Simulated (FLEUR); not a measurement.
## Energy of Zn along an even scaling of the cell

System: Zn (1 atom in the cell).
Method: Kohn-Sham DFT of a periodic cell, PBEsol, all-electron, no spin polarisation (FLEUR MaX-R8.1 (later development tree)).

The 7 runs differ only in the geometry, by an even scaling of the cell at fixed fractional positions. The structure derives from a Materials Project entry.

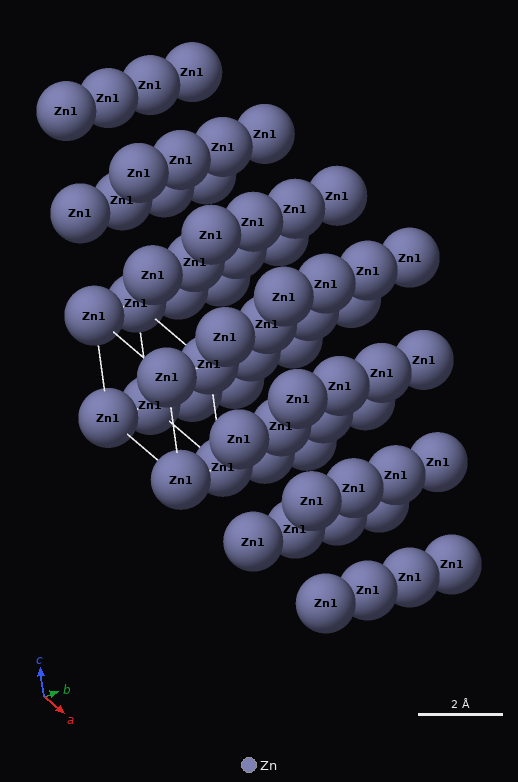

Figure 1. The structure of run 4 (spheres-only view of the cell of the calculation, repeated 3 × 3 × 3, seen slightly off an axis; atoms are numbered from 1 in the order of the input). An atom can appear more than once, as a periodic image.

## Input of run 4
```
<?xml version="1.0" encoding="UTF-8" standalone="no"?>
<fleurInput fleurInputVersion="0.39">
   <comment>
      Zn                                                                                                  
   </comment>
   <calculationSetup>
      <cutoffs Kmax="4.21" Gmax="13.0" GmaxXC="13.0" numbands="0"/>
      <scfLoop itmax="60" minDistance="0.00001" maxIterBroyd="15" imix="Anderson" alpha="0.05" precondParam="0.0" spinf="2.0" sdNocoIR="T"/>
      <coreElectrons ctail="T" frcor="F" kcrel="0" coretail_lmax="0"/>
      <xcFunctional name="PBEs" relativisticCorrections="F"/>
      <magnetism jspins="1"/>
      <soc l_soc="F" theta="0.0" phi="0.0" spav="F"/>
      <expertModes spex="0" secvar="F"/>
      <geometryOptimization l_f="T" forcealpha="1.0" forcemix="BFGS" epsdisp="0.0005" epsforce="0.0002"/>
      <ldaU l_linMix="F" mixParam="0.05" spinf="1.0"/>
   </calculationSetup>
   <cell>
      <bzIntegration valenceElectrons="20.0" mode="hist" fermiSmearingEnergy="0.00183747">
         <kPointListSelection listName="default-1"/>
         <!-- k-points included here -->
         <xi:include xmlns:xi="http://www.w3.org/2001/XInclude" href="kpts.xml"> </xi:include>
      </bzIntegration>
      <!-- symmetry operations included here -->
      <xi:include xmlns:xi="http://www.w3.org/2001/XInclude" href="sym.xml"> </xi:include>
      <bulkLattice scale="1.0">
         <bravaisMatrix>
            <row-1>   -2.9650502093640099     2.9650502093640099     2.9650502093640099</row-1>
            <row-2>    2.9650502093640099    -2.9650502093640099     2.9650502093640099</row-2>
            <row-3>    2.9650502093640099     2.9650502093640099    -2.9650502093640099</row-3>
         </bravaisMatrix>
      </bulkLattice>
   </cell>
   <atomSpecies>
      <species name="Zinc (Zn)" element="Zn" atomicNumber="30">
         <mtSphere radius="2.33" gridPoints="787" logIncrement="0.016"/>
         <atomicCutoffs lmax="10" lnonsphr="10"/>
         <electronConfig flipSpins="F">
            <coreConfig>(1s1/2) (2s1/2) (2p1/2) (2p3/2)</coreConfig>
            <valenceConfig>(3s1/2) (3p1/2) (3p3/2) (4s1/2) (3d3/2) (3d5/2)</valenceConfig>
         </electronConfig>
         <energyParameters s="4" p="4" d="3" f="4"/>
         <lo type="SCLO" l="0" n="3" eDeriv="0"/>
         <lo type="SCLO" l="1" n="3" eDeriv="0"/>
         <lo type="SCLO" l="1" n="3" eDeriv="1"/>
         <lo type="HELO" l="2" n="4" eDeriv="0"/>
         <lo type="HELO" l="2" n="4" eDeriv="1"/>
         <lo type="SCLO" l="3" n="4" eDeriv="2"/>
      </species>
   </atomSpecies>
   <atomGroups>
      <atomGroup species="Zinc (Zn)">
         <relPos label="                   1">.0000000000 .0000000000 .0000000000</relPos>
         <force calculate="T" relaxXYZ="TTT"/>
      </atomGroup>
   </atomGroups>
   <output dos="F" band="F" slice="F">
      <checks vchk="F" cdinf="F"/>
      <bandDOS minEnergy="-.5*Htr" maxEnergy="0.5*Htr" sigma="0.015" storeEVData="T"/>
      <vacuumDOS vacdos="F" integ="F" star="F" nstars="0" locx1="0.0" locy1="0.0" locx2="0.0" locy2="0.0" nstm="0" tworkf="0.0"/>
      <unfoldingBand unfoldBand="F" supercellX="1" supercellY="1" supercellZ="1"/>
      <plotting iplot="0" polar="F">
         <plot TwoD="T" vec1="  1.0  0.0  0.0" vec2="  0.0  1.0  0.0" vec3="  0.0  0.0  1.0" zero="  0.0  0.0  0.0" file="plot"/>
      </plotting>
      <chargeDensitySlicing numkpt="0" minEigenval="0.0" maxEigenval="0.0" nnne="0" pallst="F"/>
      <specialOutput eonly="F"/>
      <moessbauerParams electricFieldGradient="T" isomerShift="T" coreHyperfine="T" valenceHyperfine="T"/>
      <magneticCircularDichroism mcd="F" energyLo="-10.0" energyUp="0.0"/>
   </output>
  <!-- We include the file relax.xml here to enable relaxations (see documentation) -->
  <xi:include xmlns:xi="http://www.w3.org/2001/XInclude" href="relax.xml"> <xi:fallback/> </xi:include>
</fleurInput>
```

Command:
```bash
inpgen -f crystal.txt -profile fastHighL; fleur_MPI
```

Run 2 has the same physical settings and fractional positions; its lattice vectors (Å) are:
```
  -1.547831    1.547831    1.547831
   1.547831   -1.547831    1.547831
   1.547831    1.547831   -1.547831
```

## Results, with one run withheld

```tsv
run	volume per atom (Å³)	free energy per atom, from the lowest run given (meV)
1	14.524	0.00
2	14.833	?
3	15.142	11.05
4	15.451	20.04
5	15.760	30.97
6	16.069	43.67
7	16.378	57.83
```

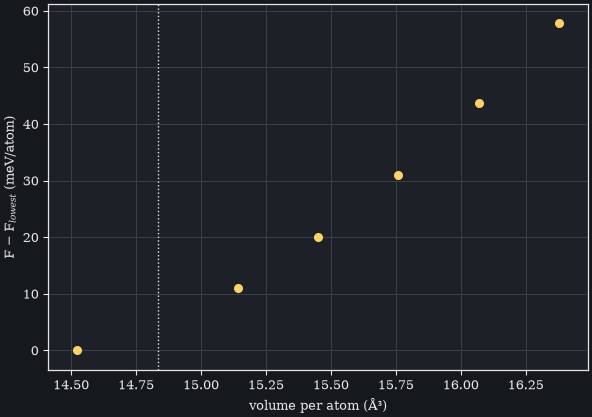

Figure 2. Free energy per atom of the runs given; the dotted line marks run 2.

Estimate the energy of run 2 from the others.

A cubic polynomial in V^(−2/3) (the Birch–Murnaghan form), fitted to the 6 runs given, misses them by at most 0.02 meV per atom. With x = V^(−2/3) − 0.16063 Å⁻², it reads F = 22.769 − 4938.8 x + 2.4627e+05 x² + 5.9494e+05 x³ (meV per atom). At run 2 it gives 4.27 meV per atom, and the run itself gives 4.25. The fit has no minimum inside this range.

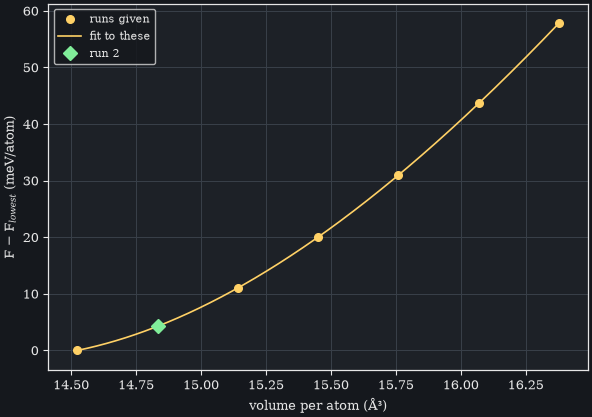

Figure 3. The fit and the withheld run.

## Output (run 2)
```
Welcome to FLEUR        (www.flapw.de)
      MaX-Release 8.1          (www.max-centre.eu)

 ========== k-point set info ==========
 Selected k-point list: default-1
 k-point list type: mesh
 12 x 12 x 12
 Number of k points: 72

 ------------Calculation Setup---------------------------
 Number of MPI-tasks      :            1
 Number of PE/node        :            1
 Number of OMP-threads    :            1
 Most efficient MPI parallelization for:
           1           2           3           4           6           8           9          12          18          24          36          72
 Additional eigenvalue parallelization possible
 Number of basis functions:          182
 Approximate size of matrices (H+S) per k-point:         0.000 GB
 --------------------------------------------------------

 Iteration:     1   Distance:      10.21426568 me/bohr^3

 Iteration:     2   Distance:       8.35546729 me/bohr^3

 Iteration:     3   Distance:       3.82689954 me/bohr^3

 Iteration:     4   Distance:       2.43297358 me/bohr^3

 Iteration:     5   Distance:       2.05487306 me/bohr^3

 Iteration:     6   Distance:       0.22915304 me/bohr^3

 Iteration:     7   Distance:       0.24604351 me/bohr^3

 Iteration:     8   Distance:       0.00611717 me/bohr^3

 Iteration:     9   Distance:       0.00844933 me/bohr^3

 Iteration:    10   Distance:       0.00052726 me/bohr^3

 Iteration:    11   Distance:       0.00046139 me/bohr^3

 Iteration:    12   Distance:       0.00003112 me/bohr^3

 Iteration:    13   Distance:       0.00000712 me/bohr^3

 ********************************************************************
 Run finished successfully
 Stop message:
   all done
 ********************************************************************
```

Wall-clock times: PBEsol equation of state (6 runs), 36 to 38 s each; PBEsol single point, 82 s. They ran on one thread of Intel Xeon at 2.5 GHz (Skylake/Cascade Lake). This isn't a like-for-like benchmark. The hosts were shared with other jobs.
